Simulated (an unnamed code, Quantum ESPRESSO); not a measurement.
# Tellurium (P3_121): zone-centre phonons

Which modes does Tellurium (P3_121) have at the zone centre?

Main program and level: Quantum ESPRESSO 7.5; DFT LDA, scalar-relativistic, plane waves, GBRV ultrasoft pseudopotentials.

**What experiment says.**

“Influence of Deposition Method on the Structural and Optical Properties of Ge2Sb2Te5” (2021, pmc:8269865) reports for Te, hexagonal (trigonal), by Raman, 633 nm (bulk reference, 300 K): Raman mode (A1 mode) 120 cm⁻¹ [bulk reference sample; assignment from literature].

The database entry behind the starting cell differs from later determinations by our own check (inner coordinate of an old entry), so it need not match the best structure at ambient conditions.

### Step 1. The structure

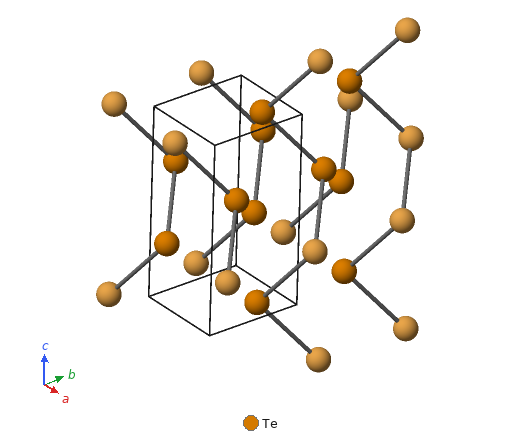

The starting structure, seen slightly off an axis (tellurium orange). 1×2×1 cells are drawn. Some periodic images of atoms are drawn too.

### Step 2. A probe with smearing

Before anything dear is run, a loose run with smearing shows whether this is a metal and how far the cell is from rest.

probe.in

```
 &control
    calculation='scf',
    prefix='x',
    outdir='./tmp',
    pseudo_dir='./pseudo',
    tprnfor=.true.,
    tstress=.true.,
    verbosity='high',
 /
 &system
    ibrav=4,
    celldm(1)=8.41684016,
    celldm(3)=1.33004041,
    nat=3,
    ntyp=1,
    ecutwfc=40.0,
    ecutrho=240.0,
    occupations='smearing',
    smearing='gaussian',
    degauss=0.01,
 /
 &electrons
    conv_thr=1.0d-07,
    mixing_beta=0.7,
    electron_maxstep=100,
 /
ATOMIC_SPECIES
 Te    127.6000  Te.upf
ATOMIC_POSITIONS crystal
 Te     0.269000000   0.000000000   0.333333330
 Te     0.000000000   0.269000000   0.666666670
 Te     0.731000000   0.731000000   0.000000000
K_POINTS automatic
 6 6 4 0 0 0
```

Started as:

```
> OMP_NUM_THREADS=1 mpirun -n 8 pw.x -nk 8 -in probe.in > probe.out
```

What it wrote:

```text
[banners, grids, parts of the stress and lines that vanish by symmetry left out]
Program PWSCF v.7.5
     bravais-lattice index     =            4
     lattice parameter (alat)  =       8.4168  a.u.
[...]
kinetic-energy cutoff     =      40.0000  Ry
     charge density cutoff     =     240.0000  Ry
     scf convergence threshold =      1.0E-07
[...]
Exchange-correlation= SLA  PZ   NOGX NOGC
                           (   1   1   0   0   0   0   0)
[...]
6 Sym. Ops. (no inversion) found ( 4 have fractional translation)
[...]
(     0          1          0      )
                  (     0          0          1      )
[...]
(  0.0000000  1.0000000  0.0000000 )
                  (  0.0000000  0.0000000  1.0000000 )
[...]
(    -1         -1          0      )       (  0.0000000 )
[...]
(     1          0          0      )
                  (     0          0         -1      )
[...]
(  0.8660254  0.5000000  0.0000000 )
                  (  0.0000000  0.0000000 -1.0000000 )
[...]
number of k points=    24  Gaussian smearing, width (Ry)=  0.0100
[...]
End of self-consistent calculation
[...]
the Fermi energy is     5.8068 ev
!    total energy              =     -79.61820513 Ry
[...]
convergence has been achieved in   5 iterations
[...]
atom    1 type  1   force =     0.00580443    0.00000000    0.00000000
     atom    2 type  1   force =    -0.00290221    0.00502678    0.00000000
     atom    3 type  1   force =    -0.00290221   -0.00502678   -0.00000000
[...]
Total force =     0.010054     Total SCF correction =     0.000145
[...]
total   stress  (Ry/bohr**3)                   (kbar)     P=      -18.88
[...]
XML data file, charge density, pseudopotentials, collected wavefunctions

   JOB DONE.
```

Elapsed: 4.7 s, on 8 MPI ranks of AMD EPYC 7R43, shared host; 34 s of CPU time.

Numbers from this step:

```yaml
volume_per_atom: 33.93 Å³
pressure: -1.888 GPa
gap_on_the_k_mesh: 0.1315 eV
```

A gap of 0.13 eV on this mesh is too small to trust, so smearing is kept; the start stands at -1.9 GPa.

### Step 3. Relaxing the cell and atoms

The relaxation runs at a cutoff a fifth above that of the response, since stress converges more slowly with the basis than frequencies do. Forces and stress are brought to rest with tight thresholds.

relax.in

```
 &control
    calculation='vc-relax',
    prefix='x',
    outdir='./tmp',
    pseudo_dir='./pseudo',
    tprnfor=.true.,
    tstress=.true.,
    forc_conv_thr=2.0d-05,
    etot_conv_thr=1.0d-07,
    nstep=40,
 /
 &system
    ibrav=4,
    celldm(1)=8.41684016,
    celldm(3)=1.33004041,
    nat=3,
    ntyp=1,
    ecutwfc=48,
    ecutrho=288.0,
    occupations='smearing',
    smearing='gaussian',
    degauss=0.002,
 /
 &electrons
    conv_thr=1.0d-11,
    mixing_beta=0.7,
    electron_maxstep=100,
 /
 &ions
 /
 &cell
    press_conv_thr=0.2,
 /
ATOMIC_SPECIES
 Te    127.6000  Te.upf
ATOMIC_POSITIONS crystal
 Te     0.269000000   0.000000000   0.333333330
 Te     0.000000000   0.269000000   0.666666670
 Te     0.731000000   0.731000000   0.000000000
K_POINTS automatic
 9 9 6 0 0 0
```

Started as:

```
> OMP_NUM_THREADS=1 mpirun -n 8 pw.x -nk 8 -in relax.in > relax.out
```

What it wrote:

```text
[banners, grids, parts of the stress and lines that vanish by symmetry left out]
[banner, memory and clock lines left out]
Program PWSCF v.7.5

[...]
kinetic-energy cutoff     =      48.0000  Ry
     charge density cutoff     =     288.0000  Ry
     scf convergence threshold =      1.0E-11
[...]
energy convergence thresh.=      1.0E-07
     force convergence thresh. =      2.0E-05
     press convergence thresh. =      2.0E-01
     Exchange-correlation= SLA  PZ   NOGX NOGC
                           (   1   1   0   0   0   0   0)
[...]
6 Sym. Ops. (no inversion) found ( 4 have fractional translation)
[...]
number of k points=    62  Gaussian smearing, width (Ry)=  0.0020
[...]
End of self-consistent calculation
[...]
the Fermi energy is     5.7815 ev
!    total energy              =     -79.61858002 Ry
[...]
convergence has been achieved in   8 iterations
[...]
atom    1 type  1   force =     0.00627810   -0.00000000    0.00000000
     atom    2 type  1   force =    -0.00313905    0.00543699    0.00000000
     atom    3 type  1   force =    -0.00313905   -0.00543699   -0.00000000
     Total force =     0.010874     Total SCF correction =     0.000001
[...]
total   stress  (Ry/bohr**3)                   (kbar)     P=      -19.14
[...]
number of bfgs steps    =   0
[...]
CELL_PARAMETERS (alat=  8.41684016)
[...]
ATOMIC_POSITIONS (crystal)
Te               0.2697458975       -0.0000000000        0.3333333300
Te              -0.0000000000        0.2697458975        0.6666666700
Te               0.7302541025        0.7302541025       -0.0000000000
[...]
New effective cutoffs (rho, wfc):  289.83   48.32
[...]
End of self-consistent calculation
[...]
the Fermi energy is     5.9145 ev
!    total energy              =     -79.61949042 Ry
[...]
convergence has been achieved in   6 iterations
[...]
atom    1 type  1   force =     0.00754024   -0.00000000    0.00000000
     atom    2 type  1   force =    -0.00377012    0.00653004   -0.00000000
     atom    3 type  1   force =    -0.00377012   -0.00653004    0.00000000
     Total force =     0.013060     Total SCF correction =     0.000000
[...]
total   stress  (Ry/bohr**3)                   (kbar)     P=      -15.39
[...]
number of bfgs steps    =   1
[...]
WARNING: bfgs curvature condition failed, Theta= 0.944
[...]
CELL_PARAMETERS (alat=  8.41684016)
[...]
ATOMIC_POSITIONS (crystal)
Te               0.2712696464       -0.0000000000        0.3333333300
[...]
New effective cutoffs (rho, wfc):  292.68   48.80
[...]
End of self-consistent calculation
[...]
the Fermi energy is     6.1102 ev
!    total energy              =     -79.62064193 Ry
[...]
convergence has been achieved in   6 iterations
[...]
atom    1 type  1   force =     0.00886319    0.00000000    0.00000000
     atom    2 type  1   force =    -0.00443160    0.00767575   -0.00000000
     atom    3 type  1   force =    -0.00443160   -0.00767575   -0.00000000
     Total force =     0.015352     Total SCF correction =     0.000000
[...]
total   stress  (Ry/bohr**3)                   (kbar)     P=      -10.18
[...]
number of bfgs steps    =   2
[...]
CELL_PARAMETERS (alat=  8.41684016)
[...]
number of bfgs steps    =  11
[...]
the Fermi energy is     6.9142 ev
!    total energy              =     -79.62489940 Ry
[...]
convergence has been achieved in   5 iterations
[...]
Total force =     0.000769     Total SCF correction =     0.000001
[...]
total   stress  (Ry/bohr**3)                   (kbar)     P=       -1.12
[...]
number of bfgs steps    =  12
[...]
the Fermi energy is     6.9211 ev
!    total energy              =     -79.62490295 Ry
[...]
convergence has been achieved in   5 iterations
[...]
Total force =     0.000245     Total SCF correction =     0.000001
[...]
total   stress  (Ry/bohr**3)                   (kbar)     P=       -0.54
[...]
number of bfgs steps    =  13
[...]
New effective cutoffs (rho, wfc):  314.21   52.39
[...]
the Fermi energy is     6.9324 ev
!    total energy              =     -79.62490416 Ry
[...]
convergence has been achieved in   6 iterations
[...]
atom    2 type  1   force =    -0.00000026    0.00000045   -0.00000000
     atom    3 type  1   force =    -0.00000026   -0.00000045    0.00000000
     Total force =     0.000001     Total SCF correction =     0.000000
[...]
total   stress  (Ry/bohr**3)                   (kbar)     P=       -0.02
[...]
number of bfgs steps    =  14
[...]
CELL_PARAMETERS (alat=  8.41684016)
[...]
ATOMIC_POSITIONS (crystal)
[...]
New effective cutoffs (rho, wfc):  314.20   52.39
[...]
End of self-consistent calculation
[...]
the Fermi energy is     6.9332 ev
!    total energy              =     -79.62490416 Ry
[...]
convergence has been achieved in   4 iterations
[...]
atom    1 type  1   force =     0.00000028    0.00000000    0.00000000
     atom    2 type  1   force =    -0.00000014    0.00000025   -0.00000000
     atom    3 type  1   force =    -0.00000014   -0.00000025    0.00000000
     Total force =     0.000000     Total SCF correction =     0.000000
[...]
total   stress  (Ry/bohr**3)                   (kbar)     P=       -0.00
[...]
bfgs converged in  16 scf cycles and  15 bfgs steps
[...]
End of BFGS Geometry Optimization
     Final enthalpy           =     -79.6249041628 Ry
     File ./tmp/x.bfgs deleted, as requested
[...]
CELL_PARAMETERS (alat=  8.41684016)
[...]
ATOMIC_POSITIONS (crystal)
[...]
Te              -0.0000000000        0.2923364880        0.6666666700
Te               0.7076635120        0.7076635120       -0.0000000000
[...]
Final scf calculation at the relaxed structure.
[...]
kinetic-energy cutoff     =      48.0000  Ry
     charge density cutoff     =     288.0000  Ry
     scf convergence threshold =      1.0E-13
[...]
press convergence thresh. =      2.0E-01
     Exchange-correlation= SLA  PZ   NOGX NOGC
                           (   1   1   0   0   0   0   0)
[...]
6 Sym. Ops. (no inversion) found ( 4 have fractional translation)
[...]
number of k points=    62  Gaussian smearing, width (Ry)=  0.0020
[...]
c_bands:  1 eigenvalues not converged
     c_bands:  1 eigenvalues not converged
     c_bands:  1 eigenvalues not converged
[...]
End of self-consistent calculation
[...]
the Fermi energy is     6.9332 ev
!    total energy              =     -79.62489411 Ry
[...]
convergence has been achieved in  11 iterations
[...]
atom    1 type  1   force =     0.00000058   -0.00000000    0.00000000
     atom    2 type  1   force =    -0.00000029    0.00000050   -0.00000000
     atom    3 type  1   force =    -0.00000029   -0.00000050   -0.00000000
     Total force =     0.000001     Total SCF correction =     0.000000
[...]
total   stress  (Ry/bohr**3)                   (kbar)     P=        0.00
[...]
XML data file, charge density, pseudopotentials, collected wavefunctions
```

Wall time 1.7 min (8 MPI ranks).

Step by step:

```
step  energy less that of the first step (eV)  largest force (eV/Å)  volume (Å³)
   1                                   0.0000                0.1614       101.78
   2                                  -0.0124                0.1939       100.79
   3                                  -0.0281                0.2279        99.36
   4                                  -0.0460                0.2549        97.34
   5                                  -0.0616                0.2515        94.50
   6                                  -0.0684                0.2048        93.50
   7                                  -0.0782                0.1060        92.85
   8                                  -0.0842                0.0106        93.00
   9                                  -0.0849                0.0161        93.23
  10                                  -0.0851                0.0206        93.30
  11                                  -0.0853                0.0227        93.34
  12                                  -0.0856                0.0218        93.34
  13                                  -0.0860                0.0114        93.27
  14                                  -0.0860                0.0036        93.20
  15                                  -0.0860                0.0000        93.14
  16                                  -0.0860                0.0000        93.13
  17                                  -0.0859                0.0000        93.13
```

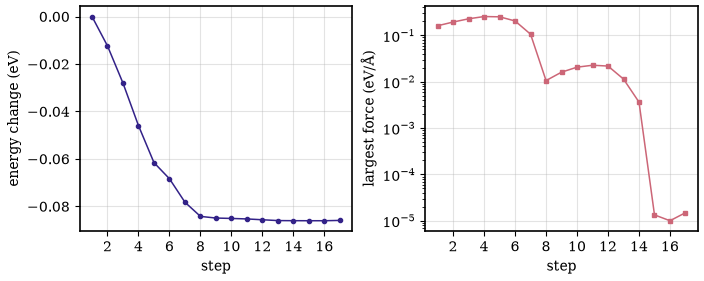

Energy and largest force along the relaxation.

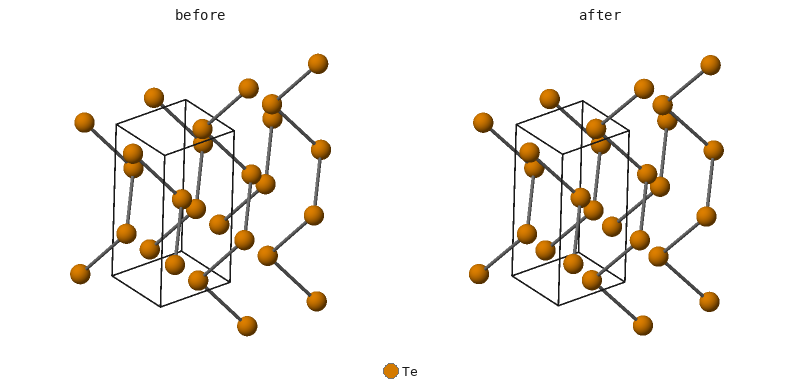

The structure before and after the relaxation, drawn at the same scale.

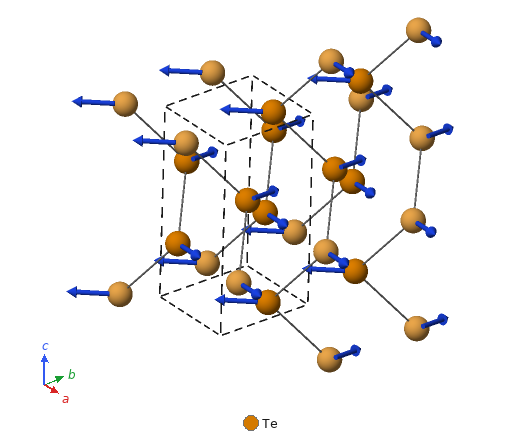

Displacements in the relaxation, exaggerated, measured against the changing cell; the longest in the cell stands for 0.10 Å. 1×2×1 cells are drawn. Some periodic images of atoms are drawn too.

```
conventional cell, symmetrised  before  after  change
                         a (Å)   4.454  4.263  -4.3 %
                         b (Å)   4.454  4.263  -4.3 %
                         c (Å)   5.924  5.917  -0.1 %
              volume (Å³/atom)   33.93  31.04  -8.5 %
```

The atoms that moved most (Å, as changes of fractional coordinates times the final cell):

```
atom      dx      dy     dz  length
 Te3  -0.050  -0.086  0.000   0.099
 Te1   0.099   0.000  0.000   0.099
 Te2  -0.050   0.086  0.000   0.099
```

Final coordinates:

```xyz
3
Lattice="4.2631 0.0000 0.0000 -2.1315 3.6919 0.0000 0.0000 0.0000 5.9175" Properties=species:S:1:pos:R:3 pbc="T T T"
Te    1.2463    0.0000    1.9725
Te   -0.6231    1.0793    3.9450
Te    1.5084    2.6126    0.0000
```

The last row of the table of steps is pw.x's closing run on a basis chosen anew for the final cell, so its energy can jump.

Read from the output:

```
volume per atom   : 31.04 Å³
pressure          : 0 GPa
gap on the k-mesh : 0 eV
```

The volume changes by -8.5 % from the cell with which this run began.

### Step 4. Self-consistent run for the response

The response is built on this ground state, so it is converged far tighter than an energy would need. Smearing stays on, as the first look found no gap above 0.3 eV.

scf.in

```
 &control
    calculation='scf',
    prefix='x',
    outdir='./tmp',
    pseudo_dir='./pseudo',
    tprnfor=.true.,
    tstress=.true.,
 /
 &system
    ibrav=4,
    celldm(1)=8.05602961,
    celldm(3)=1.38807575,
    nat=3,
    ntyp=1,
    ecutwfc=40.0,
    ecutrho=240.0,
    occupations='smearing',
    smearing='gaussian',
    degauss=0.002,
 /
 &electrons
    conv_thr=1.0d-12,
    mixing_beta=0.7,
    electron_maxstep=100,
 /
ATOMIC_SPECIES
 Te    127.6000  Te.upf
ATOMIC_POSITIONS crystal
 Te     0.292336488   0.000000000   0.333333333
 Te     0.000000000   0.292336488   0.666666667
 Te     0.707663512   0.707663512   0.000000000
K_POINTS automatic
 10 10 6 0 0 0
```

Started as:

```
> OMP_NUM_THREADS=1 mpirun -n 8 pw.x -nk 8 -in scf.in > scf.out
```

What it wrote:

```text
[banners, grids, parts of the stress and lines that vanish by symmetry left out]
[banner, memory and clock lines left out]
Program PWSCF v.7.5

[...]
kinetic-energy cutoff     =      40.0000  Ry
     charge density cutoff     =     240.0000  Ry
     scf convergence threshold =      1.0E-12
[...]
Exchange-correlation= SLA  PZ   NOGX NOGC
                           (   1   1   0   0   0   0   0)
[...]
6 Sym. Ops. (no inversion) found ( 4 have fractional translation)
[...]
number of k points=    72  Gaussian smearing, width (Ry)=  0.0020
[...]
End of self-consistent calculation
[...]
the Fermi energy is     6.8982 ev
!    total energy              =     -79.62493083 Ry
[...]
convergence has been achieved in   8 iterations
[...]
atom    1 type  1   force =     0.00005215   -0.00000000    0.00000000
     atom    2 type  1   force =    -0.00002607    0.00004516    0.00000000
     atom    3 type  1   force =    -0.00002607   -0.00004516   -0.00000000
     Total force =     0.000090     Total SCF correction =     0.000001
[...]
total   stress  (Ry/bohr**3)                   (kbar)     P=       -0.04
[...]
XML data file, charge density, pseudopotentials, collected wavefunctions
```

It took 8.6 s on 8 MPI ranks; 65 s of CPU time.

Numbers from this step:

- pressure: -0.004667 GPa
- gap on the k-mesh: 0.1736 eV

The cell stands at -0.0047 GPa, close enough for phonons.

(Continued in part 2 of 3.)

[Host names and launcher messages were left out of these logs when they were recorded.]

[Logs are printed without paths, hosts, clocks, repeated set-up lines and the standing remarks that a program may print on its own settings, such as how far it seeks lower states.]

[Hosts, paths, dates, database ids (printed as entryN), source tags and the programs' standing remarks are cut or masked in the printed files.]
